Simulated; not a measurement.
# AlBeH2 (doublet): one geometry, many settings at distance Al1–H3 = 4.317 Å

What do other methods and options give for AlBeH2 (doublet) at this geometry, and how long do they take?

Program: an electronic-structure code, Gaussian basis. Level of theory: the settings change from run to run. These are calculated values, not measurements.

19 further runs of the same task are left out: 14 that didn't finish, 5 set aside as unsound or not needed. Runs told in other sessions of the task aren't counted.

**1. The geometry**

The geometry derives from a PBE0/def2-TZVP stationary point (not a proven minimum). One bond is set to the value named and the two fragments are kept rigid.

4 atoms, charge 0, spin multiplicity 2.

Atoms are counted from 1 here; the program's logs count them from 0.

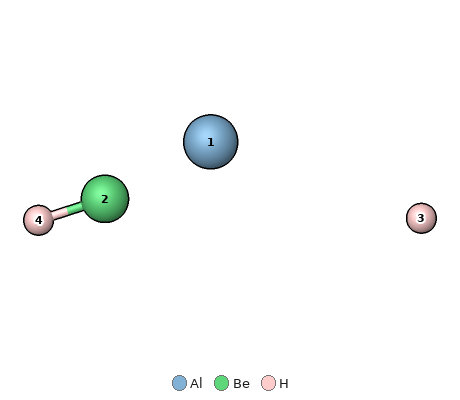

The structure; aluminium light blue, beryllium green, hydrogen pink; atoms are numbered from 1 in the order of the file.

**2. NEVPT4(SD)(7,5)/6-31G***

The input, in.yaml:

```yaml
crystal:
  periodic: [false, false, false]
  atoms:
    - {symbol: Al, position_ang: [0.000000, -0.135971, 0.559531]}
    - {symbol: Be, position_ang: [0.000000, 0.096783, -1.747685]}
    - {symbol: H, position_ang: [0.000000, 2.787175, 3.736276]}
    - {symbol: H, position_ang: [0.000000, -0.012726, -3.087971]}
basis:
  gaussian: {orbitals: "6-31G*", point_charges: [{charge: -0.50, position_ang: [4.372, 0.994, 0.613]}]}
magnetization: {spin_polarized: false, initial_magnetization: 1}
correlation: {method: fic_nevpt4_sd, electrons: outside_noble_gas, active_space: {window: {electrons: 7, orbitals: 5}}}
```

The run is started by

```bash
$ dft run in.yaml --threads 1 --pin off --events-out ev --progress --plain --max-ram 2393MiB
```

Standard output:

```text
Functional definition: HF
  name "HF"
  cite "Fock, Z. Phys. 61, 126 (1930) doi:10.1007/BF01340294"
  parent pbe
  exchange = exact_x
  correlation = 0
371 factors; integrals over basis functions are off by at most 5.8e-4 eV
mean field evaluation 1: about -7001.9946 eV, gradient 1.3e1 eV
mean field evaluation 2: about -7002.0651 eV, gradient 1.4e1 eV
mean field evaluation 4: about -7006.6418 eV, gradient 5.1e0 eV
mean field evaluation 8: about -7007.6285 eV, gradient 4.4e0 eV
mean field evaluation 16: about -7008.1579 eV, gradient 1.7e-3 eV
mean field evaluation 32: about -7007.8759 eV, gradient 2.3e0 eV
mean field -7008.15789604 eV, -257.5450523795 hartree, gradient 8.9e-6 eV, S^2 0.750000; 0 other end points of the search recorded, 0 dependent functions left out
reference -7008.15789604 eV, -257.5450523795 hartree; 10, 9 occupied and 28, 29 virtual orbitals, 371 factors
state -7008.59979804 eV, -257.5612919786 hartree
state -7008.59979804 eV, -257.5612919786 hartree; corrected -7010.69966971 eV, -257.6384608391 hartree
Total energy: -7010.69966971 eV, -257.6384608391 hartree
```

Run time: 0.72 s. Hardware: 1 thread of Intel Xeon at 2.60GHz, shared host.

From the report: 50 determinants; active occupations 2.00, 2.00, 1.91, 1.00, 0.09.

**3. HF (ROHF)/6-31G**

The input, in.yaml:

```yaml
crystal:
  periodic: [false, false, false]
  atoms:
    - {symbol: Al, position_ang: [0.000000, -0.135971, 0.559531]}
    - {symbol: Be, position_ang: [0.000000, 0.096783, -1.747685]}
    - {symbol: H, position_ang: [0.000000, 2.787175, 3.736276]}
    - {symbol: H, position_ang: [0.000000, -0.012726, -3.087971]}
basis:
  gaussian: {orbitals: 6-31G}
magnetization: {spin_polarized: false, initial_magnetization: 1}
hamiltonian: {xc: hf}
output: {forces: true, orbitals: {seedname: orbitals}}
```

Same command.

Standard output:

```text
Functional definition: HF
  name "HF"
  cite "Fock, Z. Phys. 61, 126 (1930) doi:10.1007/BF01340294"
  parent pbe
  exchange = exact_x
  correlation = 0
328 factors; integrals over basis functions are off by at most 2.0e-4 eV
mean field evaluation 1: about -7001.5935 eV, gradient 1.3e1 eV
mean field evaluation 2: about -7001.5929 eV, gradient 1.3e1 eV
mean field evaluation 4: about -7003.5442 eV, gradient 8.9e0 eV
mean field evaluation 8: about -7007.5435 eV, gradient 4.3e0 eV
mean field evaluation 16: about -7007.7465 eV, gradient 2.4e-5 eV
mean field evaluation 32: about -6990.5869 eV, gradient 1.4e1 eV
mean field -7007.74650097 eV, -257.5299338895 hartree, gradient 1.7e-5 eV, S^2 0.750000; 2 other end points of the search recorded, 0 dependent functions left out
the calculation of the forces begins
reference -7007.74650097 eV, -257.5299338895 hartree; 10, 9 occupied and 16, 17 virtual orbitals, 328 factors
Total energy: -7007.74650097 eV, -257.5299338895 hartree
Atom 0 at     0.000000    -0.135971     0.559531 Å, force     0.000000    -0.093094     1.453797 eV/Å
Atom 1 at     0.000000     0.096783    -1.747685 Å, force     0.000000    -0.016037    -1.302590 eV/Å
Atom 2 at     0.000000     2.787175     3.736276 Å, force    -0.000000     0.008412     0.006487 eV/Å
Atom 3 at     0.000000    -0.012726    -3.087971 Å, force    -0.000000     0.100719    -0.157694 eV/Å
Dipole moment:     0.000000     0.117848    -0.242370 e Å
```

It took 0.3 s on 1 thread of Intel Xeon at 2.60GHz, shared host.

**4. CCSD on UHF/def2-mTZVP**

Changes to in.yaml since step 3:

```diff
@@ -8,5 +8,4 @@
 basis:
-  gaussian: {orbitals: 6-31G}
-magnetization: {spin_polarized: false, initial_magnetization: 1}
-hamiltonian: {xc: hf}
-output: {forces: true, orbitals: {seedname: orbitals}}
+  gaussian: {orbitals: def2-mTZVP}
+magnetization: {spin_polarized: true, initial_magnetization: 1}
+correlation: {method: ccsd, electrons: outside_noble_gas, diis_vectors: 12}
```

Same command.

Standard output:

```text
Functional definition: HF
  name "HF"
  cite "Fock, Z. Phys. 61, 126 (1930) doi:10.1007/BF01340294"
  parent pbe
  exchange = exact_x
  correlation = 0
412 factors; integrals over basis functions are off by at most 2.8e-4 eV
mean field evaluation 1: about -7003.0128 eV, gradient 1.1e1 eV
mean field evaluation 2: about -7003.0125 eV, gradient 1.0e1 eV
mean field evaluation 4: about -7005.2874 eV, gradient 5.1e0 eV
mean field evaluation 8: about -7005.8857 eV, gradient 7.4e-1 eV
mean field evaluation 16: about -7008.6473 eV, gradient 5.2e-4 eV
mean field evaluation 32: about -7008.4586 eV, gradient 2.2e-2 eV
mean field evaluation 64: about -7005.9261 eV, gradient 2.0e-3 eV
mean field evaluation 96: about -7008.4027 eV, gradient 5.0e-2 eV
mean field evaluation 128: about -7008.6471 eV, gradient 3.5e-2 eV
mean field evaluation 160: about -7007.9771 eV, gradient 1.7e0 eV
mean field evaluation 192: about -7008.3255 eV, gradient 1.8e0 eV
mean field evaluation 224: about -7007.5634 eV, gradient 3.5e0 eV
mean field evaluation 256: about -7008.6309 eV, gradient 4.3e-1 eV
mean field evaluation 288: about -7008.4034 eV, gradient 4.7e-2 eV
mean field evaluation 320: about -7008.0115 eV, gradient 1.7e-3 eV
mean field evaluation 352: about -7008.6241 eV, gradient 2.7e-1 eV
mean field evaluation 384: about -7006.3910 eV, gradient 6.0e0 eV
mean field evaluation 416: about -7008.6275 eV, gradient 1.9e-2 eV
mean field evaluation 448: about -7005.2487 eV, gradient 5.8e0 eV
mean field evaluation 480: about -7005.4036 eV, gradient 3.4e-3 eV
mean field evaluation 512: about -7008.4030 eV, gradient 3.0e-3 eV
mean field evaluation 544: about -7008.0149 eV, gradient 3.4e-1 eV
mean field evaluation 576: about -7008.0114 eV, gradient 3.6e-2 eV
mean field evaluation 608: about -7006.1307 eV, gradient 1.4e-2 eV
mean field evaluation 640: about -7005.4031 eV, gradient 3.3e-1 eV
mean field evaluation 672: about -7005.7229 eV, gradient 3.0e0 eV
mean field evaluation 704: about -7004.7008 eV, gradient 1.4e-3 eV
mean field evaluation 736: about -7004.7957 eV, gradient 4.6e-2 eV
mean field evaluation 768: about -7004.1842 eV, gradient 1.8e-3 eV
mean field evaluation 800: about -7003.5075 eV, gradient 1.8e0 eV
mean field evaluation 832: about -7008.4030 eV, gradient 2.6e-3 eV
mean field evaluation 864: about -7008.0076 eV, gradient 2.4e-3 eV
mean field evaluation 896: about -7008.6473 eV, gradient 4.4e-4 eV
mean field evaluation 928: about -7006.1341 eV, gradient 8.8e-1 eV
mean field evaluation 960: about -7004.4750 eV, gradient 1.6e0 eV
mean field evaluation 992: about -7006.6083 eV, gradient 5.8e0 eV
mean field evaluation 1024: about -7007.0132 eV, gradient 4.2e0 eV
mean field evaluation 1056: about -7008.4587 eV, gradient 2.3e-3 eV
mean field evaluation 1088: about -7008.6276 eV, gradient 4.6e-3 eV
mean field evaluation 1120: about -7008.0020 eV, gradient 1.4e-1 eV
mean field evaluation 1152: about -7005.7995 eV, gradient 5.6e0 eV
mean field evaluation 1184: about -7008.0027 eV, gradient 6.0e-2 eV
mean field evaluation 1216: about -7005.5185 eV, gradient 5.5e0 eV
mean field evaluation 1248: about -7006.1503 eV, gradient 6.1e-2 eV
mean field evaluation 1280: about -7005.4036 eV, gradient 2.2e-2 eV
mean field evaluation 1312: about -7008.4587 eV, gradient 1.3e-3 eV
mean field evaluation 1344: about -7007.8959 eV, gradient 4.8e0 eV
mean field evaluation 1376: about -7007.8051 eV, gradient 3.0e0 eV
mean field evaluation 1408: about -7008.0115 eV, gradient 2.7e-2 eV
mean field evaluation 1440: about -7006.1363 eV, gradient 8.3e-2 eV
mean field evaluation 1472: about -7005.4135 eV, gradient 1.2e0 eV
mean field evaluation 1504: about -7005.4089 eV, gradient 1.2e-1 eV
mean field evaluation 1536: about -7008.4056 eV, gradient 2.1e-2 eV
mean field evaluation 1568: about -7008.0115 eV, gradient 4.6e-3 eV
mean field evaluation 1600: about -7008.6411 eV, gradient 3.6e-1 eV
mean field evaluation 1632: about -7006.3015 eV, gradient 6.0e0 eV
mean field evaluation 1664: about -7008.6473 eV, gradient 1.7e-2 eV
mean field evaluation 1696: about -7008.4030 eV, gradient 2.1e-6 eV
mean field -7008.64731316 eV, -257.5630381269 hartree, gradient 1.8e-6 eV, S^2 1.378168; 29 other end points of the search recorded, 0 dependent functions left out
determinant -7008.64731316 eV, -257.5630381269 hartree, with singles and doubles -7010.68035487 eV, -257.6377510316 hartree
determinant -7008.62756424 eV, -257.5623123675 hartree, with singles and doubles -7010.66979545 eV, -257.6373629802 hartree
determinant -7008.40567212 eV, -257.5541579823 hartree, with singles and doubles -7010.28485380 eV, -257.6232166354 hartree
determinant -7008.40297711 eV, -257.5540589428 hartree, with singles and doubles -7010.27600343 eV, -257.6228913904 hartree
determinant -7008.01147170 eV, -257.5396713843 hartree, with singles and doubles -7009.98558870 eV, -257.6122188457 hartree
determinant -7008.00762414 eV, -257.5395299889 hartree, with singles and doubles -7009.98236306 eV, -257.6121003056 hartree
determinant -7008.00291992 eV, -257.5393571120 hartree, with singles and doubles -7009.97705234 eV, -257.6119051405 hartree
determinant -7008.00106382 eV, -257.5392889018 hartree, with singles and doubles -7009.97434181 eV, -257.6118055302 hartree
determinant -7006.82096577 eV, -257.4959210982 hartree, with singles and doubles -7008.69059954 eV, -257.5646288719 hartree
determinant -7006.15548791 eV, -257.4714652380 hartree, with singles and doubles -7008.45257797 eV, -257.5558817406 hartree
determinant -7006.14711394 eV, -257.4711575002 hartree, with singles and doubles -7008.47136941 eV, -257.5565723133 hartree
determinant -7006.13057510 eV, -257.4705497092 hartree, with singles and doubles -7008.45108936 eV, -257.5558270351 hartree
determinant -7005.40364475 eV, -257.4438355114 hartree, with singles and doubles -7007.90854633 eV, -257.5358889467 hartree
determinant -7005.39336583 eV, -257.4434577682 hartree, with singles and doubles -7007.90918078 eV, -257.5359122621 hartree
determinant -7008.64731316 eV, -257.5630381269 hartree, with singles and doubles -7010.73581194 eV, -257.6397890415 hartree
determinant -7008.62756424 eV, -257.5623123675 hartree, with singles and doubles -7010.73351150 eV, -257.6397045019 hartree
determinant -7008.40567212 eV, -257.5541579823 hartree, with singles and doubles -7010.28501052 eV, -257.6232223947 hartree
determinant -7008.40297711 eV, -257.5540589428 hartree, with singles and doubles -7010.27630215 eV, -257.6229023680 hartree
determinant -7008.45869546 eV, -257.5561065542 hartree, with singles and doubles -7010.75565151 eV, -257.6405181322 hartree
determinant -7005.92607609 eV, -257.4630345090 hartree, with singles and doubles -7009.60421466 eV, -257.5982036082 hartree
6 core orbitals not correlated: weight in the atoms' cores, before any rotation towards them, 1.000 or more for the frozen orbitals, at most 0.000 for the correlated occupied ones
reference -7008.64731316 eV, -257.5630381269 hartree; 4, 3 occupied and 29, 30 virtual orbitals, 412 factors
second order -1.33223842 eV of doubles, -0.00000000 eV of singles
cycle   1  -2.08849793 eV  change    8.5e-7 eV  update   6.8e-6
Total energy: -7010.73581109 eV, -257.6397890101 hartree
```

Run time: 8.5 s. Hardware: 1 thread of Intel Xeon at 2.60GHz, shared host.

From the report: ⟨S²⟩ of the determinant 1.378 (pure doublet: 0.75); correlation -2.0885 eV; T1 0.128; largest double amplitude 0.11. The determinant of CCSD (⟨S²⟩ 1.38) is far from a pure spin state, so its energy mixes those of several spin states; that is harmless only where they are near-degenerate.

**5. CISD/cc-pVTZ**

The input, in.yaml:

```yaml
crystal:
  periodic: [false, false, false]
  atoms:
    - {symbol: Al, position_ang: [0.000000, -0.135971, 0.559531]}
    - {symbol: Be, position_ang: [0.000000, 0.096783, -1.747685]}
    - {symbol: H, position_ang: [0.000000, 2.787175, 3.736276]}
    - {symbol: H, position_ang: [0.000000, -0.012726, -3.087971]}
basis:
  gaussian: {orbitals: cc-pVTZ}
magnetization: {spin_polarized: false, initial_magnetization: 1}
correlation: {active_space: {ras: {orbitals: [3, 1, 82], electrons: 7, max_holes: 2, max_particles: 2}, fixed_orbitals: true}}
scf: {lower_state_search: off}
```

Launched as before.

Standard output:

```text
Functional definition: HF
  name "HF"
  cite "Fock, Z. Phys. 61, 126 (1930) doi:10.1007/BF01340294"
  parent pbe
  exchange = exact_x
  correlation = 0
these checks for a lower state are left out or cut short: stability, starts, cluster_reference, orbital_swaps, neighbouring_geometries, increment
538 factors; integrals over basis functions are off by at most 9.9e-4 eV
mean field evaluation 1: about -7003.2349 eV, gradient 1.4e1 eV
mean field evaluation 2: about -7003.2355 eV, gradient 1.4e1 eV
mean field evaluation 4: about -7007.7344 eV, gradient 5.7e0 eV
mean field evaluation 8: about -7008.7542 eV, gradient 1.3e0 eV
mean field evaluation 16: about -7008.7757 eV, gradient 7.1e-4 eV
mean field -7008.77572235 eV, -257.5677570775 hartree, gradient 7.0e-6 eV, S^2 0.750000; 0 other end points of the search recorded, 0 dependent functions left out
reference -7008.77572235 eV, -257.5677570775 hartree; 10, 9 occupied and 82, 83 virtual orbitals, 538 factors
state -7012.02944242 eV, -257.6873290845 hartree
Total energy: -7012.02944242 eV, -257.6873290845 hartree
Checks for a lower state left out: stability, starts, cluster_reference, orbital_swaps, neighbouring_geometries, increment
```

Run time: 7 s. Hardware: 1 thread of Intel Xeon at 2.60GHz, shared host; peak memory 0.39 GiB.

From the report: 89,254 determinants.

**6. CCSDT(Q)/B on ROHF/6-31G***

The input, in.yaml:

```yaml
crystal:
  periodic: [false, false, false]
  atoms:
    - {symbol: Al, position_ang: [0.000000, -0.135971, 0.559531]}
    - {symbol: Be, position_ang: [0.000000, 0.096783, -1.747685]}
    - {symbol: H, position_ang: [0.000000, 2.787175, 3.736276]}
    - {symbol: H, position_ang: [0.000000, -0.012726, -3.087971]}
basis:
  gaussian: {orbitals: "6-31G*"}
magnetization: {spin_polarized: false, initial_magnetization: 1}
correlation: {method: ccsdt_q_b, electrons: outside_noble_gas}
scf: {omitted_lower_state_checks: [cluster_reference]}
output: {forces: true}
```

Launched as before.

Standard output:

```text
Functional definition: HF
  name "HF"
  cite "Fock, Z. Phys. 61, 126 (1930) doi:10.1007/BF01340294"
  parent pbe
  exchange = exact_x
  correlation = 0
these checks for a lower state are left out or cut short: cluster_reference
637 factors; integrals over basis functions are off by at most 2.2e-7 eV
mean field evaluation 1: about -7001.6751 eV, gradient 1.3e1 eV
mean field evaluation 2: about -7001.7464 eV, gradient 1.4e1 eV
mean field evaluation 4: about -7005.1423 eV, gradient 6.7e0 eV
mean field evaluation 8: about -7007.8187 eV, gradient 3.1e0 eV
mean field evaluation 16: about -7008.0331 eV, gradient 2.3e-1 eV
mean field evaluation 32: about -7001.6750 eV, gradient 1.3e1 eV
mean field -7008.03416305 eV, -257.5405052758 hartree, gradient 2.3e-6 eV, S^2 0.750000; 0 other end points of the search recorded, 0 dependent functions left out
6 core orbitals not correlated: weight in the atoms' cores, before any rotation towards them, 1.000 or more for the frozen orbitals, at most 0.000 for the correlated occupied ones
reference -7008.03416305 eV, -257.5405052758 hartree; 4, 3 occupied and 28, 29 virtual orbitals, 637 factors
second order -1.96915559 eV of doubles, -0.00030153 eV of singles
cycle   1  -2.46337387 eV  change   -4.9e-1 eV  update   8.2e-2
cycle   2  -2.81208006 eV  change   -3.5e-1 eV  update   4.2e-2
cycle   3  -2.83232014 eV  change   -2.0e-2 eV  update   1.4e-2
cycle   4  -2.83915627 eV  change   -6.8e-3 eV  update   8.1e-3
cycle   5  -2.84250613 eV  change   -3.3e-3 eV  update   4.8e-3
cycle   6  -2.84220369 eV  change    3.0e-4 eV  update   2.7e-3
cycle   7  -2.84283374 eV  change   -6.3e-4 eV  update   1.3e-3
cycle   8  -2.84367380 eV  change   -8.4e-4 eV  update   7.2e-4
cycle   9  -2.84333608 eV  change    3.4e-4 eV  update   5.5e-4
cycle  10  -2.84318826 eV  change    1.5e-4 eV  update   4.8e-4
cycle  11  -2.84316023 eV  change    2.8e-5 eV  update   4.3e-4
cycle  12  -2.84334153 eV  change   -1.8e-4 eV  update   3.6e-4
cycle  13  -2.84361054 eV  change   -2.7e-4 eV  update   2.7e-4
cycle  14  -2.84347952 eV  change    1.3e-4 eV  update   2.1e-4
cycle  15  -2.84336004 eV  change    1.2e-4 eV  update   1.8e-4
cycle  16  -2.84334471 eV  change    1.5e-5 eV  update   1.7e-4
cycle  17  -2.84346395 eV  change   -1.2e-4 eV  update   1.5e-4
cycle  18  -2.84356245 eV  change   -9.8e-5 eV  update   1.1e-4
cycle  19  -2.84351285 eV  change    5.0e-5 eV  update   7.0e-5
cycle  20  -2.84346781 eV  change    4.5e-5 eV  update   4.8e-5
cycle  21  -2.84347308 eV  change   -5.3e-6 eV  update   3.2e-5
cycle  22  -2.84348928 eV  change   -1.6e-5 eV  update   2.0e-5
cycle  23  -2.84349918 eV  change   -9.9e-6 eV  update   1.4e-5
cycle  24  -2.84349585 eV  change    3.3e-6 eV  update   1.0e-5
cycle  25  -2.84349289 eV  change    3.0e-6 eV  update   8.7e-6
cycle  26  -2.84349403 eV  change   -1.1e-6 eV  update   7.6e-6
cycle  27  -2.84349741 eV  change   -3.4e-6 eV  update   6.5e-6
cycle  28  -2.84349991 eV  change   -2.5e-6 eV  update   4.9e-6
cycle  29  -2.84349903 eV  change    8.8e-7 eV  update   3.9e-6
cycle  30  -2.84349673 eV  change    2.3e-6 eV  update   3.2e-6
cycle  31  -2.84349532 eV  change    1.4e-6 eV  update   2.6e-6
cycle  32  -2.84349472 eV  change    6.1e-7 eV  update   2.1e-6
cycle  33  -2.84349462 eV  change    9.5e-8 eV  update   1.8e-6
cycle  34  -2.84349489 eV  change   -2.7e-7 eV  update   1.6e-6
cycle  35  -2.84349496 eV  change   -7.1e-8 eV  update   1.3e-6
cycle  36  -2.84349478 eV  change    1.7e-7 eV  update   8.7e-7
perturbative correction -0.00390706 eV, -0.0001435819 hartree
the calculation of the forces begins
Total energy: -7010.88156489 eV, -257.6451453636 hartree
Atom 0 at     0.000000    -0.135971     0.559531 Å, force    -0.000000    -0.063714     1.028828 eV/Å
Atom 1 at     0.000000     0.096783    -1.747685 Å, force    -0.000000    -0.001956    -0.842674 eV/Å
Atom 2 at     0.000000     2.787175     3.736276 Å, force     0.000000     0.002923     0.001431 eV/Å
Atom 3 at     0.000000    -0.012726    -3.087971 Å, force     0.000000     0.062747    -0.187586 eV/Å
Dipole moment:    -0.000000     0.080001    -0.066426 e Å
Checks for a lower state left out: cluster_reference
```

Run time: 51 s. Hardware: 1 thread of Intel Xeon at 2.60GHz, shared host; peak memory 0.61 GiB.

From the report: correlation -2.8474 eV; T1 0.018; largest double amplitude 0.11.

**7. All runs side by side**

Where basis and cores are those of an earlier FCI/6-31G run (-7009.7333 eV), and the records show the same count of frozen orbitals and kind of state, the miss against it is given; a blank cell means that this couldn't be shown.

| level | correlated | functions | energy (eV) | from FCI (meV) | time |
| --- | --- | --- | --- | --- | --- |
| NEVPT4(SD)(7,5)/6-31G* (beside a point charge) | outside noble gas | 38 | -7010.6997 |  | 0.72 s |
| HF (ROHF)/6-31G |  | 26 | -7007.7465 | 1986.8 | 0.3 s |
| CCSD on UHF/def2-mTZVP | outside noble gas | 39 | -7010.7358 |  | 8.5 s |
| CISD/cc-pVTZ | outside noble gas | 92 | -7012.0294 |  | 7 s |
| CCSDT(Q)/B on ROHF/6-31G* | outside noble gas | 38 | -7010.8816 |  | 51 s |

**8. Outcome**

| quantity | value |
| --- | --- |
| runs | 5 |
| quickest | HF (ROHF)/6-31G, 0.3 s |
| slowest | CCSDT(Q)/B on ROHF/6-31G*, 51 s |

Total energies in different bases, with other cores or another treatment of relativity can't be set against each other. CCSDT(Q)/B on ROHF/6-31G* took 170 times as long as HF (ROHF)/6-31G; the jobs differ in more than the method. Hartree-Fock, CASSCF and CASCI lack dynamic correlation by design.
